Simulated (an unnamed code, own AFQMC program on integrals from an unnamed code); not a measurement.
# RuN₂+ (doublet): quantum Monte Carlo beside coupled cluster, def2-SVP

How near does AFQMC come to the top of the ladder for RuN₂+ (doublet)?

Program: unnamed code, Gaussian basis, and an in-house AFQMC program on its integrals; all values are calculated. Level of theory: def2-SVP, frozen cores. These are calculated values, not measurements.

Plan: PBE (unrestricted); CCSD(T) on UHF; r2SCAN (unrestricted); PBE0 (unrestricted); CCSDT(Q) on UHF; B3LYP (unrestricted); wB97M-V (unrestricted); B2PLYP (unrestricted); CCSD(T) on UHF; CCSD(T) on UHF; PBE (unrestricted); r2SCAN (unrestricted); PBE0 (unrestricted); B3LYP (unrestricted); wB97M-V (unrestricted); B2PLYP (unrestricted); Phaseless AFQMC, single-determinant trial on UHF; CCSD(T) on ROHF; CCSDT(Q) on ROHF; Phaseless AFQMC, CISD trial on ROHF; Phaseless AFQMC, single-determinant trial on ROHF.

1 further run of the same task is left out (it didn't finish).

### 1 What is computed

The geometry is a PBE0/def2-TZVP stationary point (not a proven minimum). No spin-orbit coupling is included. Elements past krypton take def2 core potentials.

3 atoms, charge 1, spin multiplicity 2.

Atoms are counted from 1 here; the program's logs count them from 0.

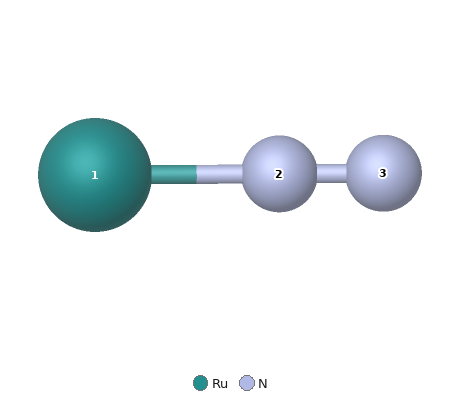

The structure; ruthenium teal, nitrogen light blue; atoms are numbered from 1 in the order of the file.

Geometry (Å):

```xyz
3
N2Ru
Ru    0.0000    0.0000    1.6593
N     0.0000    0.0000   -0.2817
N     0.0000    0.0000   -1.3775
```

### 2 PBE (unrestricted)

Input file in.yaml:

```yaml
crystal:
  periodic: [false, false, false]
  atoms:
    - {symbol: Ru, position_ang: [0.000000, 0.000000, 1.659267]}
    - {symbol: N, position_ang: [0.000000, 0.000000, -0.281733]}
    - {symbol: N, position_ang: [0.000000, 0.000000, -1.377533]}
basis:
  gaussian: {orbitals: def2-SVP}
total_charge: 1
magnetization: {spin_polarized: true, initial_magnetization: 1}
hamiltonian: {xc: {name: PBE}}
output: {orbitals: {seedname: orbitals}}
```

Started as:

```
dft run in.yaml --threads 1 --pin off --events-out ev --progress --plain --max-ram 8192MiB --backend cpu
```

What it wrote (excerpt; [...] marks lines left out):

```text
Functional definition: PBE
  name "PBE"
  cite "Perdew, Burke & Ernzerhof, Phys. Rev. Lett. 77, 3865 (1996) doi:10.1103/PhysRevLett.77.3865"
  parent pbe
[...]
643 factors; their error is unknown
[...]
mean field -5547.37660059 eV, -203.8623299246 hartree, gradient 8.4e-6 eV, S^2 1.542047; 12 other end points of the search recorded, 0 dependent functions left out
reference -5547.37664005 eV, -203.8623313747 hartree; 15, 14 occupied and 44, 45 virtual orbitals, 643 factors
Total energy: -5547.37664005 eV, -203.8623313747 hartree
```

It took 17 s on 1 thread of AMD EPYC 7R13 (Zen 3), shared host; peak memory 1.7 GiB.

From the report: ⟨S²⟩ of the determinant 1.542 (pure doublet: 0.75). The determinant is far from a pure spin state, so its energy mixes those of several spin states (harmless only where they are near-degenerate, as at dissociation).

### 3 CCSD(T) on UHF

Edit in.yaml of step 2 so:

```diff
@@ -10,3 +10,2 @@
 magnetization: {spin_polarized: true, initial_magnetization: 1}
-hamiltonian: {xc: {name: PBE}}
-output: {orbitals: {seedname: orbitals}}
+correlation: {method: ccsd_t, electrons: outside_noble_gas, hamiltonian_folder: ham}
```

Started as:

```
dft run in.yaml --threads 1 --pin off --events-out ev --progress --plain --max-ram 24576MiB --backend cuda --devices 0, --max-vram 18GiB
```

What it wrote (excerpt; [...] marks lines left out):

```text
Functional definition: HF
  name "HF"
  cite "Fock, Z. Phys. 61, 126 (1930) doi:10.1007/BF01340294"
  parent pbe
[...]
616 factors; integrals over basis functions are off by at most 1.1e-3 eV
[...]
mean field -5515.12887949 eV, -202.6772480327 hartree, gradient 6.9e-6 eV, S^2 1.574972; 40 other end points of the search recorded, 0 dependent functions left out
determinant -5515.12887949 eV, -202.6772480327 hartree, with singles and doubles -5527.22393545 eV, -203.1217331407 hartree
[...]
reference -5515.12887949 eV, -202.6772480327 hartree; 9, 8 occupied and 44, 45 virtual orbitals, 616 factors
second order -11.83086401 eV of doubles, -0.00000000 eV of singles
cycle   1  -12.24756574 eV  change   -2.0e-6 eV  update   3.9e-6
perturbative correction -0.69355027 eV, -0.0254875023 hartree
WARN: the results are in doubt because among natural orbitals the method converges to other amplitudes
Total energy: -5528.06999551 eV, -203.1528252744 hartree
In doubt: among natural orbitals the method converges to other amplitudes
```

Run time: 22 s. Hardware: 1 × NVIDIA H100 80GB HBM3 with 1 thread of AMD EPYC 7R13 (Zen 3), shared host; peak host memory 1.7 GiB.

From the report: ⟨S²⟩ of the determinant 1.575 (pure doublet: 0.75); correlation -12.9411 eV; T1 0.039; largest double amplitude 0.22. The determinant is far from a pure spin state, so its energy mixes those of several spin states (harmless only where they are near-degenerate, as at dissociation). Mind the lines of doubt at the end of the log.

This run also writes the integrals to the folder ham.

### 4 r2SCAN (unrestricted)

Edit in.yaml of step 3 so:

```diff
@@ -10,2 +10,2 @@
 magnetization: {spin_polarized: true, initial_magnetization: 1}
-correlation: {method: ccsd_t, electrons: outside_noble_gas, hamiltonian_folder: ham}
+hamiltonian: {xc: {name: r2SCAN}}
```

Started as:

```
dft run in.yaml --threads 1 --pin off --events-out ev --progress --plain --max-ram 8192MiB --backend cpu
```

What it wrote (excerpt; [...] marks lines left out):

```text
Functional definition: r2SCAN
  name "r2SCAN"
  cite "Furness, Kaplan, Ning, Perdew & Sun, J. Phys. Chem. Lett. 11, 8208 (2020) doi:10.1021/acs.jpclett.0c02405"
  cite "Furness, Kaplan, Ning, Perdew & Sun, J. Phys. Chem. Lett. 11, 9248 (2020) doi:10.1021/acs.jpclett.0c03077"
  parent r2scan
[...]
643 factors; their error is unknown
[...]
mean field -5549.31289627 eV, -203.9334874785 hartree, gradient 2.8e-6 eV, S^2 1.592061; 17 other end points of the search recorded, 0 dependent functions left out
reference -5549.31290813 eV, -203.9334879143 hartree; 15, 14 occupied and 44, 45 virtual orbitals, 643 factors
Total energy: -5549.31290813 eV, -203.9334879143 hartree
```

Wall time 33 s (1 thread of AMD EPYC 7R13 (Zen 3), shared host); peak memory 1.7 GiB.

From the report: ⟨S²⟩ of the determinant 1.592 (pure doublet: 0.75). The determinant is far from a pure spin state, so its energy mixes those of several spin states (harmless only where they are near-degenerate, as at dissociation).

### 5 PBE0 (unrestricted)

Edit in.yaml of step 4 so:

```diff
@@ -10,2 +10,3 @@
 magnetization: {spin_polarized: true, initial_magnetization: 1}
-hamiltonian: {xc: {name: r2SCAN}}
+hamiltonian: {xc: {name: PBE0}}
+output: {orbitals: {seedname: orbitals}}
```

The command is unchanged.

What it wrote (excerpt; [...] marks lines left out):

```text
Functional definition: PBE0
  name "PBE0"
  cite "Adamo & Barone, J. Chem. Phys. 110, 6158 (1999) doi:10.1063/1.478522"
  cite "Perdew, Burke & Ernzerhof, Phys. Rev. Lett. 77, 3865 (1996) doi:10.1103/PhysRevLett.77.3865"
  parent pbe
[...]
616 factors; integrals over basis functions are off by at most 1.1e-3 eV
[...]
mean field -5546.39853927 eV, -203.8263868342 hartree, gradient 7.1e-6 eV, S^2 1.554746; 4 other end points of the search recorded, 0 dependent functions left out
reference -5546.39856683 eV, -203.8263878471 hartree; 15, 14 occupied and 44, 45 virtual orbitals, 616 factors
Total energy: -5546.39856683 eV, -203.8263878471 hartree
```

It took 5.5 s on 1 thread of AMD EPYC 7R13 (Zen 3), shared host; peak memory 1.7 GiB.

From the report: ⟨S²⟩ of the determinant 1.555 (pure doublet: 0.75). The determinant is far from a pure spin state, so its energy mixes those of several spin states (harmless only where they are near-degenerate, as at dissociation).

### 6 CCSDT(Q) on UHF

Edit in.yaml of step 5 so:

```diff
@@ -10,3 +10,2 @@
 magnetization: {spin_polarized: true, initial_magnetization: 1}
-hamiltonian: {xc: {name: PBE0}}
-output: {orbitals: {seedname: orbitals}}
+correlation: {method: ccsdt_q, electrons: outside_noble_gas}
```

Started as:

```
dft run in.yaml --threads 1 --pin off --events-out ev --progress --plain --max-ram 24576MiB --backend cuda --devices 0, --max-vram 18GiB
```

What it wrote (excerpt; [...] marks lines left out):

```text
Functional definition: HF
  name "HF"
  cite "Fock, Z. Phys. 61, 126 (1930) doi:10.1007/BF01340294"
  parent pbe
[...]
1074 factors; integrals over basis functions are off by at most 1.9e-7 eV
[...]
mean field -5515.12899179 eV, -202.6772521597 hartree, gradient 6.9e-6 eV, S^2 1.574968; 38 other end points of the search recorded, 0 dependent functions left out
determinant -5515.12899179 eV, -202.6772521597 hartree, with singles and doubles -5527.22403018 eV, -203.1217366223 hartree
[...]
second order -11.83086058 eV of doubles, -0.00000000 eV of singles
cycle   1  -11.48094683 eV  change    3.5e-1 eV  update   1.2e-1
[...]
cycle   9  -13.14750353 eV  change    3.7e-7 eV  update   1.2e-7
perturbative correction -0.14494645 eV, -0.0053266838 hartree
WARN: the results are in doubt because among natural orbitals full CI differs from the method by +1.102 eV
Total energy: -5528.42144177 eV, -203.1657406865 hartree
In doubt: among natural orbitals full CI differs from the method by +1.102 eV
```

Run time: 37 s. Hardware: 1 × NVIDIA H100 80GB HBM3 with 1 thread of AMD EPYC 7R13 (Zen 3), shared host; peak host memory 1.7 GiB.

From the report: ⟨S²⟩ of the determinant 1.575 (pure doublet: 0.75); correlation -13.2924 eV; T1 0.082; largest double amplitude 0.52. The determinant is far from a pure spin state, so its energy mixes those of several spin states (harmless only where they are near-degenerate, as at dissociation). The program marks this result as in doubt; its last lines say why.

### 7 B3LYP (unrestricted)

Edit in.yaml of step 6 so:

```diff
@@ -10,2 +10,2 @@
 magnetization: {spin_polarized: true, initial_magnetization: 1}
-correlation: {method: ccsdt_q, electrons: outside_noble_gas}
+hamiltonian: {xc: {name: B3LYP}}
```

Started as:

```
dft run in.yaml --threads 1 --pin off --events-out ev --progress --plain --max-ram 8192MiB --backend cpu
```

What it wrote (excerpt; [...] marks lines left out):

```text
Functional definition: B3LYP
  name "B3LYP"
  cite "Stephens, Devlin, Chabalowski & Frisch, J. Phys. Chem. 98, 11623 (1994) doi:10.1021/j100096a001"
  cite "Becke, Phys. Rev. A 38, 3098 (1988) doi:10.1103/PhysRevA.38.3098"
  cite "Lee, Yang & Parr, Phys. Rev. B 37, 785 (1988) doi:10.1103/PhysRevB.37.785"
  cite "Vosko, Wilk & Nusair, Can. J. Phys. 58, 1200 (1980) doi:10.1139/p80-159"
[...]
616 factors; integrals over basis functions are off by at most 1.1e-3 eV
[...]
mean field -5550.90691901 eV, -203.9920667338 hartree, gradient 7.4e-6 eV, S^2 1.521388; 5 other end points of the search recorded, 0 dependent functions left out
reference -5550.90712487 eV, -203.9920742991 hartree; 15, 14 occupied and 44, 45 virtual orbitals, 616 factors
Total energy: -5550.90712487 eV, -203.9920742991 hartree
```

Run time: 6 s. Hardware: 1 thread of AMD EPYC 7R13 (Zen 3), shared host; peak memory 1.7 GiB.

From the report: ⟨S²⟩ of the determinant 1.521 (pure doublet: 0.75). The determinant is far from a pure spin state, so its energy mixes those of several spin states (harmless only where they are near-degenerate, as at dissociation).

### 8 wB97M-V (unrestricted)

Edit in.yaml of step 7 so:

```diff
@@ -10,2 +10,3 @@
 magnetization: {spin_polarized: true, initial_magnetization: 1}
-hamiltonian: {xc: {name: B3LYP}}
+hamiltonian: {xc: {name: wB97M-V}}
+output: {orbitals: {seedname: orbitals}}
```

Launched as before.

What it wrote (excerpt; [...] marks lines left out):

```text
Functional definition: wB97M-V
  name "wB97M-V"
  cite "Mardirossian & Head-Gordon, J. Chem. Phys. 144, 214110 (2016) doi:10.1063/1.4952647"
  cite "Becke, J. Chem. Phys. 107, 8554 (1997) doi:10.1063/1.475007"
  cite "Vydrov & Van Voorhis, J. Chem. Phys. 133, 244103 (2010) doi:10.1063/1.3521275"
  # Of w^i u^j: cxij and so on, Table III.
[...]
  gx(w, u) = 1 - cx + cx01*u + cx10*w
[...]
616 factors; integrals over basis functions are off by at most 1.1e-3 eV
140 factors; integrals over basis functions are off by at most 2.0e-5 eV
[...]
mean field -5547.08368028 eV, -203.8515653019 hartree, gradient 6.1e-6 eV, S^2 1.419707; 4 other end points of the search recorded, 0 dependent functions left out
reference -5547.08372661 eV, -203.8515670046 hartree; 15, 14 occupied and 44, 45 virtual orbitals, 616 factors
Total energy: -5547.08372661 eV, -203.8515670046 hartree
```

Wall time 19 s (1 thread of AMD EPYC 7R13 (Zen 3), shared host); peak memory 1.7 GiB.

From the report: ⟨S²⟩ of the determinant 1.420 (pure doublet: 0.75). The determinant is far from a pure spin state, so its energy mixes those of several spin states (harmless only where they are near-degenerate, as at dissociation).

### 9 B2PLYP (unrestricted)

Edit in.yaml of step 8 so:

```diff
@@ -10,3 +10,3 @@
 magnetization: {spin_polarized: true, initial_magnetization: 1}
-hamiltonian: {xc: {name: wB97M-V}}
-output: {orbitals: {seedname: orbitals}}
+hamiltonian: {xc: {name: B2PLYP}}
+correlation: {electrons: outside_noble_gas}
```

Launched as before.

What it wrote (excerpt; [...] marks lines left out):

```text
Functional definition: B2PLYP
  name "B2PLYP"
  cite "Grimme, J. Chem. Phys. 124, 034108 (2006) doi:10.1063/1.2148954"
  cite "Becke, Phys. Rev. A 38, 3098 (1988) doi:10.1103/PhysRevA.38.3098"
  cite "Lee, Yang & Parr, Phys. Rev. B 37, 785 (1988) doi:10.1103/PhysRevB.37.785"
[...]
616 factors; integrals over basis functions are off by at most 1.1e-3 eV
[...]
mean field -5537.94543421 eV, -203.5157409530 hartree, gradient 2.7e-6 eV, S^2 1.548045; 7 other end points of the search recorded, 0 dependent functions left out
6 core orbitals not correlated: weight in the atoms' cores, before any rotation towards them, 0.999 or more for the frozen orbitals, at most 0.001 for the correlated occupied ones
reference -5537.94556149 eV, -203.5157456304 hartree; 9, 8 occupied and 44, 45 virtual orbitals, 616 factors
second order -14.97175889 eV of doubles, -0.00000000 eV of singles
Total energy: -5541.98793639 eV, -203.6643001679 hartree
```

Wall time 9.5 s (1 thread of AMD EPYC 7R13 (Zen 3), shared host); peak memory 1.7 GiB.

From the report: ⟨S²⟩ of the determinant 1.548 (pure doublet: 0.75). The determinant is far from a pure spin state, so its energy mixes those of several spin states (harmless only where they are near-degenerate, as at dissociation).

### 10 CCSD(T) on UHF

Edit in.yaml of step 9 so:

```diff
@@ -7,6 +7,5 @@
 basis:
-  gaussian: {orbitals: def2-SVP}
+  gaussian: {orbitals: def2-TZVPP}
 total_charge: 1
 magnetization: {spin_polarized: true, initial_magnetization: 1}
-hamiltonian: {xc: {name: B2PLYP}}
-correlation: {electrons: outside_noble_gas}
+correlation: {method: ccsd_t, electrons: outside_noble_gas}
```

Started as:

```
dft run in.yaml --threads 1 --pin off --events-out ev --progress --plain --max-ram 24576MiB --backend cuda --devices 0, --max-vram 18GiB
```

What it wrote (excerpt; [...] marks lines left out):

```text
Functional definition: HF
  name "HF"
  cite "Fock, Z. Phys. 61, 126 (1930) doi:10.1007/BF01340294"
  parent pbe
[...]
801 factors; integrals over basis functions are off by at most 9.0e-4 eV
[...]
mean field -5519.54190981 eV, -202.8394239056 hartree, gradient 2.4e-6 eV, S^2 1.583158; 38 other end points of the search recorded, 0 dependent functions left out
determinant -5519.54190981 eV, -202.8394239056 hartree, with singles and doubles -5534.99748274 eV, -203.4074057345 hartree
[...]
second order -15.34935254 eV of doubles, -0.00000000 eV of singles
cycle   1  -15.38223094 eV  change    6.4e-6 eV  update   4.4e-6
[...]
cycle   4  -15.38221405 eV  change    5.7e-6 eV  update   2.0e-6
perturbative correction -0.87894348 eV, -0.0323005770 hartree
WARN: the results are in doubt because among natural orbitals the method converges to other amplitudes
Total energy: -5535.80306734 eV, -203.4370104225 hartree
In doubt: among natural orbitals the method converges to other amplitudes
```

It took 40 s on 1 × NVIDIA H100 80GB HBM3 with 1 thread of AMD EPYC 7R13 (Zen 3), shared host; peak host memory 1.7 GiB.

From the report: ⟨S²⟩ of the determinant 1.583 (pure doublet: 0.75); correlation -16.2612 eV; T1 0.024; largest double amplitude 0.14. The determinant is far from a pure spin state, so its energy mixes those of several spin states (harmless only where they are near-degenerate, as at dissociation). The program marks this result as in doubt; its last lines say why.

### 11 CCSD(T) on UHF

Edit in.yaml of step 10 so:

```diff
@@ -7,3 +7,3 @@
 basis:
-  gaussian: {orbitals: def2-TZVPP}
+  gaussian: {orbitals: "def2-QZVPP.json"}
 total_charge: 1
```

The command is unchanged.

What it wrote (excerpt; [...] marks lines left out):

```text
Functional definition: HF
  name "HF"
  cite "Fock, Z. Phys. 61, 126 (1930) doi:10.1007/BF01340294"
  parent pbe
[...]
1325 factors; integrals over basis functions are off by at most 7.7e-4 eV
[...]
mean field -5519.72382846 eV, -202.8461092927 hartree, gradient 2.8e-6 eV, S^2 1.586151; 40 other end points of the search recorded, 0 dependent functions left out
determinant -5519.72382846 eV, -202.8461092927 hartree, with singles and doubles -5536.16983175 eV, -203.4504887659 hartree
[...]
second order -16.38716435 eV of doubles, -0.00000000 eV of singles
cycle   1  -16.24644903 eV  change    4.3e-6 eV  update   5.2e-6
[...]
cycle   4  -16.24642829 eV  change    5.5e-6 eV  update   2.3e-6
perturbative correction -0.96411335 eV, -0.0354305122 hartree
WARN: the results are in doubt because among natural orbitals the method converges to other amplitudes
Total energy: -5536.93437010 eV, -203.4785850322 hartree
In doubt: among natural orbitals the method converges to other amplitudes
```

It took 79 s on 1 × NVIDIA H100 80GB HBM3 with 1 thread of AMD EPYC 7R13 (Zen 3), shared host; peak host memory 1.7 GiB.

From the report: ⟨S²⟩ of the determinant 1.586 (pure doublet: 0.75); correlation -17.2105 eV; T1 0.023; largest double amplitude 0.12. The determinant is far from a pure spin state, so its energy mixes those of several spin states (harmless only where they are near-degenerate, as at dissociation). The program marks this result as in doubt; its last lines say why.

### 12 PBE (unrestricted)

Edit in.yaml of step 11 so:

```diff
@@ -7,5 +7,6 @@
 basis:
-  gaussian: {orbitals: "def2-QZVPP.json"}
+  gaussian: {orbitals: def2-TZVP}
 total_charge: 1
 magnetization: {spin_polarized: true, initial_magnetization: 1}
-correlation: {method: ccsd_t, electrons: outside_noble_gas}
+hamiltonian: {xc: {name: PBE}}
+output: {orbitals: {seedname: orbitals}}
```

Started as:

```
dft run in.yaml --threads 1 --pin off --events-out ev --progress --plain --max-ram 8192MiB --backend cpu
```

What it wrote (excerpt; [...] marks lines left out):

```text
Functional definition: PBE
  name "PBE"
  cite "Perdew, Burke & Ernzerhof, Phys. Rev. Lett. 77, 3865 (1996) doi:10.1103/PhysRevLett.77.3865"
  parent pbe
[...]
664 factors; their error is unknown
[...]
mean field -5551.55873087 eV, -204.0160203779 hartree, gradient 4.3e-6 eV, S^2 1.535388; 12 other end points of the search recorded, 0 dependent functions left out
reference -5551.55876644 eV, -204.0160216849 hartree; 15, 14 occupied and 87, 88 virtual orbitals, 664 factors
Total energy: -5551.55876644 eV, -204.0160216849 hartree
```

Wall time 25 s (1 thread of AMD EPYC 7R13 (Zen 3), shared host); peak memory 1.7 GiB.

From the report: ⟨S²⟩ of the determinant 1.535 (pure doublet: 0.75). The determinant is far from a pure spin state, so its energy mixes those of several spin states (harmless only where they are near-degenerate, as at dissociation).

### 13 r2SCAN (unrestricted)

Edit in.yaml of step 12 so:

```diff
@@ -10,3 +10,2 @@
 magnetization: {spin_polarized: true, initial_magnetization: 1}
-hamiltonian: {xc: {name: PBE}}
-output: {orbitals: {seedname: orbitals}}
+hamiltonian: {xc: {name: r2SCAN}}
```

The command is unchanged.

What it wrote (excerpt; [...] marks lines left out):

```text
Functional definition: r2SCAN
  name "r2SCAN"
  cite "Furness, Kaplan, Ning, Perdew & Sun, J. Phys. Chem. Lett. 11, 8208 (2020) doi:10.1021/acs.jpclett.0c02405"
  cite "Furness, Kaplan, Ning, Perdew & Sun, J. Phys. Chem. Lett. 11, 9248 (2020) doi:10.1021/acs.jpclett.0c03077"
  parent r2scan
[...]
664 factors; their error is unknown
[...]
mean field -5553.58089732 eV, -204.0903336242 hartree, gradient 6.5e-6 eV, S^2 1.586538; 19 other end points of the search recorded, 0 dependent functions left out
reference -5553.58090696 eV, -204.0903339783 hartree; 15, 14 occupied and 87, 88 virtual orbitals, 664 factors
Total energy: -5553.58090696 eV, -204.0903339783 hartree
```

Wall time 44 s (1 thread of AMD EPYC 7R13 (Zen 3), shared host); peak memory 1.7 GiB.

From the report: ⟨S²⟩ of the determinant 1.587 (pure doublet: 0.75). The determinant is far from a pure spin state, so its energy mixes those of several spin states (harmless only where they are near-degenerate, as at dissociation).

### 14 PBE0 (unrestricted)

Edit in.yaml of step 13 so:

```diff
@@ -10,2 +10,3 @@
 magnetization: {spin_polarized: true, initial_magnetization: 1}
-hamiltonian: {xc: {name: r2SCAN}}
+hamiltonian: {xc: {name: PBE0}}
+output: {orbitals: {seedname: orbitals}}
```

Launched as before.

What it wrote (excerpt; [...] marks lines left out):

```text
Functional definition: PBE0
  name "PBE0"
  cite "Adamo & Barone, J. Chem. Phys. 110, 6158 (1999) doi:10.1063/1.478522"
  cite "Perdew, Burke & Ernzerhof, Phys. Rev. Lett. 77, 3865 (1996) doi:10.1103/PhysRevLett.77.3865"
  parent pbe
[...]
688 factors; their error is unknown
[...]
mean field -5550.59596121 eV, -203.9806392454 hartree, gradient 8.2e-6 eV, S^2 1.546626; 4 other end points of the search recorded, 0 dependent functions left out
reference -5550.59598572 eV, -203.9806401462 hartree; 15, 14 occupied and 87, 88 virtual orbitals, 688 factors
Total energy: -5550.59598572 eV, -203.9806401462 hartree
```

It took 11 s on 1 thread of AMD EPYC 7R13 (Zen 3), shared host; peak memory 1.7 GiB.

From the report: ⟨S²⟩ of the determinant 1.547 (pure doublet: 0.75). The determinant is far from a pure spin state, so its energy mixes those of several spin states (harmless only where they are near-degenerate, as at dissociation).

[end of part 1 of 2]
